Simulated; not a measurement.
# Bands by layer and vacuum level of the (111) face of CsCl-type SrCd (slab Sr6Cd5), part 3 of 3

How far below the vacuum do the levels of the (111) face of CsCl-type SrCd (slab Sr6Cd5) lie, and where along the normal do they sit?

DFT, PBEsol, plane-wave PAW, default files, scalar-relativistic (the session's first sound run).

So far, work function, upper face (eV): step 3 (relaxing the atoms) 2.50; step 4 (bands by layer) 2.48.

## Step 5: With spin–orbit coupling

This step: DFT, PBEsol, plane-wave PAW, default files, with spin-orbit coupling.

Spin–orbit coupling splits and shifts levels of heavy atoms, so the bands are solved again with spinors.

The input, input.yaml:

```yaml
crystal:
  lattice:
    - [5.6610968902, 0.0, 0.0]
    - [2.8305484451, 4.9026537202, 0.0]
    - [0.0, 0.0, 24.5556656378]
  atoms:
    - { symbol: Sr, position: [0.3333333333, 0.3333333333, 0.7333059747] }
    - { symbol: Cd, position: [0.6666666667, 0.6666666667, 0.684600633] }
    - { symbol: Sr, position: [0.0, 0.0, 0.6388874944] }
    - { symbol: Cd, position: [0.3333333333, 0.3333333333, 0.5955255833] }
    - { symbol: Sr, position: [0.6666666667, 0.6666666667, 0.547059061] }
    - { symbol: Cd, position: [0.0, 0.0, 0.5] }
    - { symbol: Sr, position: [0.3333333333, 0.3333333333, 0.452940939] }
    - { symbol: Cd, position: [0.6666666667, 0.6666666667, 0.4044744167] }
    - { symbol: Sr, position: [0.0, 0.0, 0.3611125056] }
    - { symbol: Cd, position: [0.3333333333, 0.3333333333, 0.315399367] }
    - { symbol: Sr, position: [0.6666666667, 0.6666666667, 0.2666940253] }
kpoints:
  mp_grid: { grid: [12, 12, 1] }
  band_path:
    path:
      - [0.6666666666667, 0.3333333333333, 0.0]
      - [0.0, 0.0, 0.0]
      - [0.5, 0.0, 0.0]
      - [0.6666666666667, 0.3333333333333, 0.0]
    npoints: 20
scf:
  occupations: { method: fermi_dirac, width: 0.05 }
  n_extra_bands: 44
hamiltonian:
  xc: pbesol
  pseudopotentials: { kind: paw_fr }
output:
  forces: true
  write_potential: true
  volumetric_format: []
  fatbands: true
magnetization:
  noncollinear: true
  spin_orbit: true
```

Run with:

```bash
dft run input.yaml --threads 4 --pin off --max-ram 14336MiB --backend cpu --events-out ev --progress --plain --runs-dir out
```

Numbers of over 12 decimals in the logs are rounded to 6 here.

What it wrote:

```text
[...]
non-collinear run that drives no moment, with spin-orbit: no starting moment large enough to seed its density (crystal.atoms[].spin), no starting occupations that ask for one, no magnetisation constraint and no magnetic field, so the semilocal B_xc is pinned to zero
Crystal: 11 atoms, lattice volume = 681.528 Å³
Basis set: ecut = 420 eV, 13355 PW (Γ), exchange–correlation on 80×80×360 points (8 copies of the dense FFT grid, shifted against one another)
Bands: 204, of which v1, the nominal top of the filled ones, is band 160 counted from 1 (159 counted from 0)
Symmetry: 12 space group operations + 12 with time reversal
[...]
k-points: 19 of 144
Projection manifold: j_resolved (fully-relativistic pseudo-atomic orbitals)
[...]
SCF iter   1: F=—  HF=-61894.405952 eV  |F-HF|=—  |Δ(HF+E_count)|=         —  Δρ=1.84e-2  dr2=1.94e1  dr2_m=0.00e0 (ungated)  ethr=3.10e-3  |M|=0.00e0 ∫|m|=0.00e0 μB  |m|>n=0.0e0 m-floor=0.0e0 τ_xc=0.0e0  β_m=1.00  ⟨swp⟩=11.6  Hψ=11016  notcnv=0  defer=124
[...]
spin=Noncollinear: LDOS preconditioning applied to the charge; magnetization (m_x, m_y, m_z) channels mix plain (no charge-response kernel on spin).
SCF iter   2: F=—  HF=-61893.205101 eV  |F-HF|=—  |Δ(HF+E_count)|=    1.20e0  Δρ=2.42e-2  dr2=4.41e0  dr2_m=0.00e0 (ungated)  ethr=3.10e-3  |M|=0.00e0 ∫|m|=0.00e0 μB  |m|>n=0.0e0 m-floor=0.0e0 τ_xc=0.0e0  β_m=0.76  ⟨swp⟩=5.1  Hψ=4150  notcnv=0  defer=460
[...]
SCF iter  10: F=-61892.071613 eV  HF=-61892.071613 eV  |F-HF|=6.71e-8  |Δ(HF+E_count)|=   7.20e-8  Δρ=2.10e-6  dr2=7.67e-8  dr2_m=0.00e0 (ungated)  ethr=6.25e-11  |M|=0.00e0 ∫|m|=0.00e0 μB  |m|>n=0.0e0 m-floor=0.0e0 τ_xc=0.0e0  ⟨swp⟩=21.3  Hψ=18426  notcnv=0
SCF 1 converged in 10 iterations: F = -61892.071613 eV  dr2 = 7.67e-8
[...]
SCF converged after 10 iterations
Magnetization: |M| = 0.0000 μB,  M = (+0.0000, +0.0000, +0.0000) μB
Absolute magnetization: 0.0000 μB (∫|m|)
  site 0: m = (+0.0000, +0.0000, +0.0000) μB, |m| = 0.0000 μB  (R = 1.40 Å)
  site 1: m = (+0.0000, +0.0000, +0.0000) μB, |m| = 0.0000 μB  (R = 1.39 Å)
  site 2: m = (+0.0000, +0.0000, +0.0000) μB, |m| = 0.0000 μB  (R = 1.41 Å)
  site 3: m = (+0.0000, +0.0000, +0.0000) μB, |m| = 0.0000 μB  (R = 1.40 Å)
  site 4: m = (+0.0000, +0.0000, +0.0000) μB, |m| = 0.0000 μB  (R = 1.39 Å)
  site 5: m = (+0.0000, +0.0000, +0.0000) μB, |m| = 0.0000 μB  (R = 1.41 Å)
  site 6: m = (+0.0000, +0.0000, +0.0000) μB, |m| = 0.0000 μB  (R = 1.39 Å)
  site 7: m = (+0.0000, +0.0000, +0.0000) μB, |m| = 0.0000 μB  (R = 1.40 Å)
  site 8: m = (+0.0000, +0.0000, +0.0000) μB, |m| = 0.0000 μB  (R = 1.41 Å)
  site 9: m = (+0.0000, +0.0000, +0.0000) μB, |m| = 0.0000 μB  (R = 1.39 Å)
  site 10: m = (+0.0000, +0.0000, +0.0000) μB, |m| = 0.0000 μB  (R = 1.40 Å)
Free energy (F): -61892.071613 eV
[...]
Internal energy: -61891.994830 eV  (E = F + TS)
E sigma→0 (E₀):  -61892.033222 eV
Entropy (-TS):   -0.076782 eV (-6.980 meV/atom)
Fermi energy:    3.611554 eV
[...]
--- Forces (eV/Å), atoms counted from 1 ---
  atom   1  Sr     0.00000000     0.00000000    -0.00507547
  atom   2  Cd     0.00000000    -0.00000000     0.00382018
  atom   3  Sr     0.00000000     0.00000000     0.00639621
  atom   4  Cd     0.00000000    -0.00000000    -0.00137857
  atom   5  Sr     0.00000000    -0.00000000    -0.09296103
  atom   6  Cd    -0.00000000     0.00000000     0.00000000
  atom   7  Sr    -0.00000000     0.00000000     0.09296103
  atom   8  Cd     0.00000000     0.00000000     0.00137857
  atom   9  Sr     0.00000000    -0.00000000    -0.00639621
  atom  10  Cd     0.00000000     0.00000000    -0.00382018
  atom  11  Sr     0.00000000    -0.00000000     0.00507547
  max |Σ_I F_I| component: 5.20e-18 eV/Å
--- Band table (eV; the first three rows and the last of 19) ---
  k-point 0: bands = [... 156 lower, 3.4257, 3.4257, 3.6573, 3.6573, 3.9535, 3.9535, 4.0830, 4.0830, ... 40 higher]
  k-point 1: bands = [... 156 lower, 3.3991, 3.3991, 3.6622, 3.6622, 3.9649, 3.9649, 4.0386, 4.0386, ... 40 higher]
  k-point 2: bands = [... 156 lower, 3.2923, 3.2923, 3.4616, 3.4616, 3.8600, 3.8600, 4.0481, 4.0481, ... 40 higher]
  k-point 18: bands = [... 156 lower, 3.1192, 3.1192, 3.1608, 3.1608, 4.0497, 4.0497, 4.2203, 4.2203, ... 40 higher]
```

Wall time 33 min (4 threads of Arm Neoverse V1, shared host); peak memory 11 GiB.

This step gave:

| Property | Result |
| --- | --- |
| free energy | -61892.0716 eV |
| energy at zero smearing | -61892.0332 eV |
| smearing term TS | 0.07678 eV |
| Fermi energy | 3.612 eV |

Electronic bands along the path, in eV, zero at the Fermi level; # counts the bands kept:

```csv
point,#19,#20,#21,#22,#23,#24,#25,#26
K,-0.49,-0.49,-0.45,-0.45,0.44,0.44,0.61,0.61
Γ,-0.19,-0.19,0.05,0.05,0.34,0.34,0.47,0.47
M,-0.15,-0.15,0.00,0.00,0.10,0.10,0.30,0.30
K,-0.49,-0.49,-0.45,-0.45,0.44,0.44,0.61,0.61
```

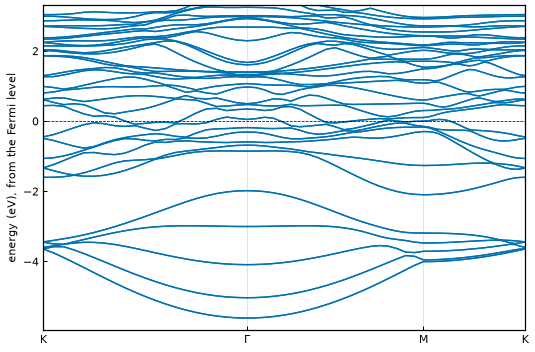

Electronic bands along the path.

The two runs compared:

```
                      quantity  this run  base run  difference
work function, upper face (eV)    2.4805    2.4814     -9.0e-4
work function, lower face (eV)    2.4805    2.4814     -9.0e-4
```

Of the bands kept, 4 cross the Fermi level on this path (spinor bands, one electron each).

## Step 6: Density and potential on the grid

This step: DFT, PBEsol, plane-wave PAW, default files, scalar-relativistic.

The density, the localisation function and the potential are written on the grid, to look at the bonding.

Edit input.yaml of step 5 so:

```diff
@@ -19,22 +19,13 @@
   mp_grid: { grid: [12, 12, 1] }
-  band_path:
-    path:
-      - [0.6666666666667, 0.3333333333333, 0.0]
-      - [0.0, 0.0, 0.0]
-      - [0.5, 0.0, 0.0]
-      - [0.6666666666667, 0.3333333333333, 0.0]
-    npoints: 20
 scf:
   occupations: { method: fermi_dirac, width: 0.05 }
-  n_extra_bands: 44
+  n_extra_bands: 10
 hamiltonian:
   xc: pbesol
-  pseudopotentials: { kind: paw_fr }
+  pseudopotentials: { kind: paw }
 output:
   forces: true
+  write_density: true
   write_potential: true
-  volumetric_format: []
-  fatbands: true
-magnetization:
-  noncollinear: true
-  spin_orbit: true
+  elf: true
+  volumetric_format: npy
```

What it wrote:

```text
[...]
Crystal: 11 atoms, lattice volume = 681.528 Å³
Basis set: ecut = 420 eV, 13355 PW (Γ), exchange–correlation on 80×80×360 points (8 copies of the dense FFT grid, shifted against one another)
Bands: 90, of which v1, the nominal top of the filled ones, is band 80 counted from 1 (79 counted from 0)
Symmetry: 12 space group operations
[...]
k-points: 19 of 144
[...]
SCF iter   1: F=—  HF=-61875.240823 eV  |F-HF|=—  |Δ(HF+E_count)|=         —  Δρ=2.07e-3  dr2=3.73e-2  ethr=1.77e-3  ⟨swp⟩=12.1  Hψ=8629  notcnv=0
[...]
SCF iter   8: F=-61875.253958 eV  HF=-61875.253958 eV  |F-HF|=3.69e-8  |Δ(HF+E_count)|=   2.56e-7  Δρ=1.78e-6  dr2=6.47e-8  ethr=6.25e-11  ⟨swp⟩=13.9  Hψ=15715  notcnv=0
SCF 1 converged in 8 iterations: F = -61875.253958 eV  dr2 = 6.47e-8
[...]
SCF converged after 8 iterations
Free energy (F): -61875.253958 eV
[...]
Internal energy: -61875.177155 eV  (E = F + TS)
E sigma→0 (E₀):  -61875.215557 eV
Entropy (-TS):   -0.076803 eV (-6.982 meV/atom)
Fermi energy:    3.612844 eV
[...]
--- Forces (eV/Å), atoms counted from 1 ---
  atom   1  Sr    -0.00000000     0.00000000     0.00025755
  atom   2  Cd    -0.00000000    -0.00000000     0.00530528
  atom   3  Sr     0.00000000     0.00000000     0.00800140
  atom   4  Cd     0.00000000    -0.00000000    -0.00277867
  atom   5  Sr     0.00000000    -0.00000000    -0.09353244
  atom   6  Cd     0.00000000     0.00000000     0.00000000
  atom   7  Sr     0.00000000     0.00000000     0.09353244
  atom   8  Cd     0.00000000     0.00000000     0.00277867
  atom   9  Sr     0.00000000    -0.00000000    -0.00800140
  atom  10  Cd    -0.00000000     0.00000000    -0.00530528
  atom  11  Sr    -0.00000000    -0.00000000    -0.00025755
  max |Σ_I F_I| component: 7.63e-17 eV/Å
--- Band table (eV; the first three rows and the last of 19) ---
  k-point 0: bands = [... 76 lower, 2.9595, 3.3649, 3.3649, 3.6556, 4.0215, 4.0215, 4.1040, 4.6340, ... 6 higher]
  k-point 1: bands = [... 76 lower, 2.9923, 3.1959, 3.3894, 3.6683, 3.9738, 4.0282, 4.2581, 4.3755, ... 6 higher]
  k-point 2: bands = [... 76 lower, 3.0674, 3.0863, 3.2961, 3.4576, 3.8662, 4.0460, 4.3328, 4.5476, ... 6 higher]
  k-point 18: bands = [... 76 lower, 2.2777, 2.5464, 3.1411, 3.1411, 4.0530, 4.2265, 4.2265, 4.4125, ... 6 higher]
```

Elapsed: 26 s, on 4 threads; peak memory 2 GiB.

Numbers from this step:

```
free energy             : -61875.2540 eV
energy at zero smearing : -61875.2156 eV
smearing term TS        : 0.07680 eV
Fermi energy            : 3.613 eV
```

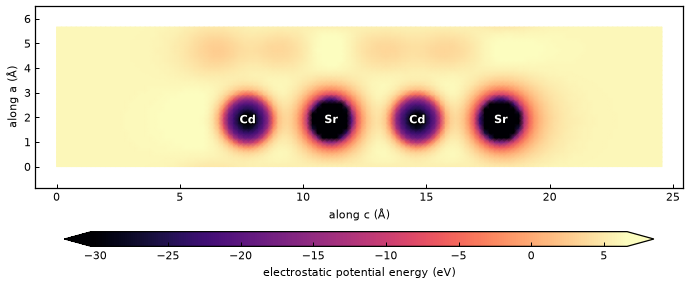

Electrostatic potential energy in the ca plane at fractional y = 0.333, with atoms of Sr and Cd within 0.2 Å of it. With pseudopotentials it is smooth inside the atoms' cores, unlike the true potential.

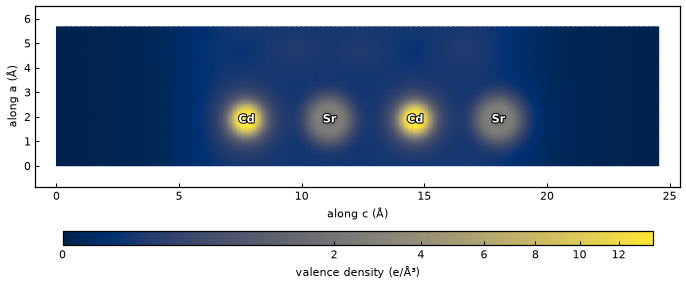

Valence density in the ca plane at fractional y = 0.333, with atoms of Sr and Cd within 0.2 Å of it. It is the smooth field of the valence electrons, not physical close to the nuclei. The colour scale is stretched toward low values.

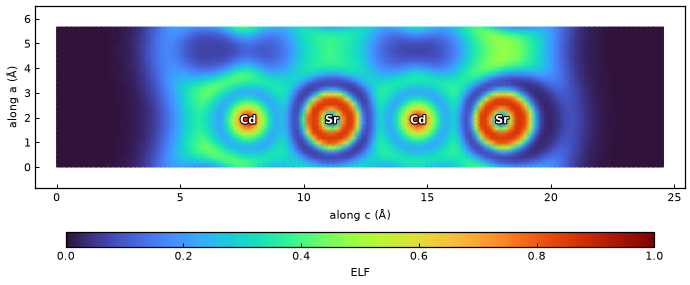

ELF in the ca plane at fractional y = 0.333, with atoms of Sr and Cd within 0.2 Å of it. It is the smooth field of the valence electrons, not physical close to the nuclei.

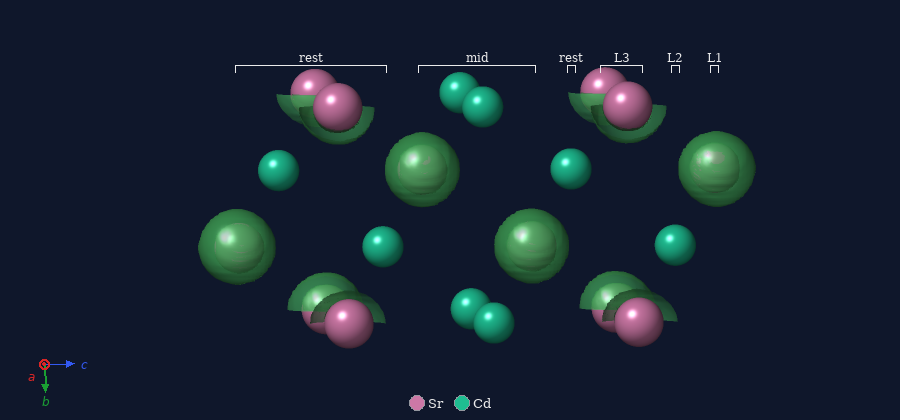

Surface of ELF = 0.83.

## Step 7: Maps in the surface zone

Analysers record intensity over the zone at fixed energy, so the same weights are taken on a square grid of wave vectors.

Edit input.yaml of step 6 so:

```diff
@@ -21,3 +21,3 @@
   occupations: { method: fermi_dirac, width: 0.05 }
-  n_extra_bands: 10
+  n_extra_bands: 22
 hamiltonian:
@@ -27,5 +27,20 @@
   forces: true
-  write_density: true
   write_potential: true
-  elf: true
-  volumetric_format: npy
+  volumetric_format: []
+  eigenstates:
+    kpoints:
+      - [0.2837117, 0.021532, 0.0]
+      - [0.3553405, 0.0573464, 0.0]
+      - [0.4269694, 0.0931608, 0.0]
+      - [0.4985982, 0.1289752, 0.0]
+      - [-0.429773, 0.1647897, 0.0]
+      - [-0.3581441, 0.2006041, 0.0]
+      # [... 113 more points ...]
+      - [-0.0716288, -0.0358144, 0.0]
+      - [0.0, 0.0, 0.0]
+    e_range: [-3.0, 1.5]
+    unfold:
+      supercell_matrix: [[1, 0, 0], [0, 1, 0], [0, 0, 1]]
+      layers:
+        axis: 3
+        edges: [0.103798, 0.382793, 0.3839, 0.6161, 0.617206, 0.896201]
```

What it wrote:

```text
[...]
Crystal: 11 atoms, lattice volume = 681.528 Å³
Basis set: ecut = 420 eV, 13355 PW (Γ), exchange–correlation on 80×80×360 points (8 copies of the dense FFT grid, shifted against one another)
Bands: 102, of which v1, the nominal top of the filled ones, is band 80 counted from 1 (79 counted from 0)
Symmetry: 12 space group operations
[...]
k-points: 19 of 144
[...]
SCF iter   1: F=—  HF=-61875.243464 eV  |F-HF|=—  |Δ(HF+E_count)|=         —  Δρ=2.08e-3  dr2=3.58e-2  ethr=1.77e-3  ⟨swp⟩=10.8  Hψ=9882  notcnv=0  defer=47
[...]
SCF iter   9: F=-61875.253958 eV  HF=-61875.253958 eV  |F-HF|=1.02e-8  |Δ(HF+E_count)|=   1.43e-8  Δρ=1.13e-6  dr2=1.55e-8  ethr=6.25e-11  ⟨swp⟩=19.2  Hψ=15573  notcnv=0
SCF 1 converged in 9 iterations: F = -61875.253958 eV  dr2 = 1.55e-8
[...]
SCF converged after 9 iterations
Free energy (F): -61875.253958 eV
[...]
Internal energy: -61875.177156 eV  (E = F + TS)
E sigma→0 (E₀):  -61875.215557 eV
Entropy (-TS):   -0.076802 eV (-6.982 meV/atom)
Fermi energy:    3.612772 eV
[...]
--- Forces (eV/Å), atoms counted from 1 ---
  atom   1  Sr     0.00000000     0.00000000     0.00024942
  atom   2  Cd     0.00000000     0.00000000     0.00529729
  atom   3  Sr     0.00000000     0.00000000     0.00799201
  atom   4  Cd     0.00000000    -0.00000000    -0.00277119
  atom   5  Sr     0.00000000    -0.00000000    -0.09354354
  atom   6  Cd     0.00000000     0.00000000     0.00000000
  atom   7  Sr     0.00000000     0.00000000     0.09354354
  atom   8  Cd     0.00000000     0.00000000     0.00277119
  atom   9  Sr    -0.00000000    -0.00000000    -0.00799201
  atom  10  Cd     0.00000000     0.00000000    -0.00529729
  atom  11  Sr     0.00000000    -0.00000000    -0.00024942
  max |Σ_I F_I| component: 8.10e-18 eV/Å
--- Band table (eV; the first three rows and the last of 19) ---
  k-point 0: bands = [... 76 lower, 2.9594, 3.3649, 3.3649, 3.6556, 4.0214, 4.0214, 4.1040, 4.6339, ... 18 higher]
  k-point 1: bands = [... 76 lower, 2.9922, 3.1959, 3.3893, 3.6682, 3.9738, 4.0281, 4.2581, 4.3754, ... 18 higher]
  k-point 2: bands = [... 76 lower, 3.0673, 3.0863, 3.2961, 3.4576, 3.8662, 4.0459, 4.3327, 4.5476, ... 18 higher]
  k-point 18: bands = [... 76 lower, 2.2776, 2.5463, 3.1410, 3.1410, 4.0529, 4.2264, 4.2264, 4.4125, ... 18 higher]
```

It took 3 min on 4 threads; peak memory 4.1 GiB.

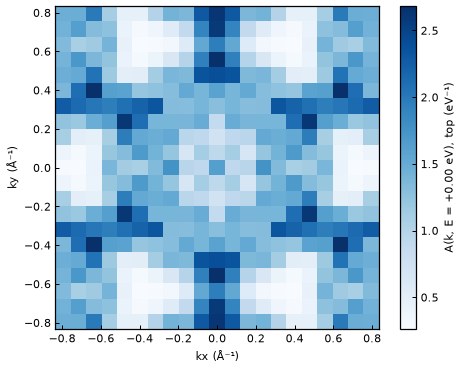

A(k, E = +0.00 eV), top over kx and ky. Zero: Fermi level; centre [0, 0, 0]; axes [1, 0, 0], [0, 1, 0].

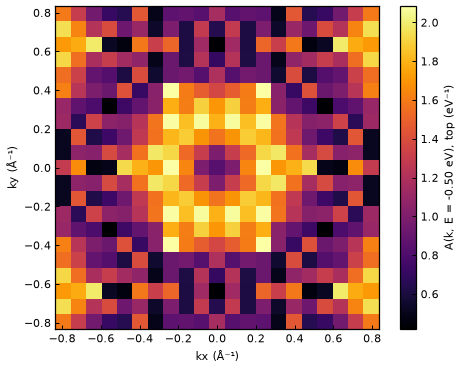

A(k, E = -0.50 eV), top over kx and ky. Zero: Fermi level; centre [0, 0, 0]; axes [1, 0, 0], [0, 1, 0].

Levels are drawn here with a half width of 0.1 eV, so heights of A(k,E) don't compare between steps with other widths.

In the map at +0.00 eV the intensity peaks 0.56 Å⁻¹ from the map's centre (the map runs past the first zone), and 77 % of the points pass 30 % of that peak; the grid step of 0.08 Å⁻¹ is coarse against sharp contours.

## Step 8: Results

| Quantity | Value |
| --- | --- |
| work function | 2.48 eV |
| states held at the top | 2.91 eV at M (47 % on each face); 2.95 eV at M (48 % on each face) |
| Cd 4d centre of the filled part above −10 eV, from the plotted curve, middle | -8.48 eV |

**Reading.** The Fermi level of the (111) face of CsCl-type SrCd (slab Sr6Cd5) lies 2.48 eV below the vacuum. 2 levels of weight over 0.3 between −3.0 and 3.0 eV at the labelled points keep to the outer layers (over 36 % in the top region, under 6 % in the middle), as surface states do; of these the nearest to the zero is at 2.91 eV (M), an empty state that only inverse or two-photon photoemission would see. At 21.2 eV the valence spectrum has its highest listed peak within 10.8 eV at 8.4 eV (Cd 4d). At 1486.7 eV the valence spectrum has its highest listed peak within 13 eV at 8.4 eV (Cd 4d). The shell named is the one with most of the intensity, cross sections included, not always the one with most states there. With spin-orbit coupling on, the work function stays within 0.02 eV. Semilocal functionals put filled localised shells such as Cd 4d too near the top of the filled states. Small or evenly spaced maxima in the DOS and spectra can be ripples of the k-mesh or the slab's few quantum-well levels. The slab's own atoms span 11.5 Å, so bulk bands appear as a few quantum-well levels, and states of the two faces can mix.

[Logs are printed without paths, hosts, clocks, repeated set-up lines and the standing remarks that a program may print on its own settings, such as how far it seeks lower states.]

[Hosts, paths, dates, database ids (printed as entryN), source tags and the programs' standing remarks are cut or masked in the printed files.]

[Maps of the electrostatic potential energy from the program leave out the sawtooth potential of an applied field or a dipole correction, so their vacuum need not be flat; work functions include it.]
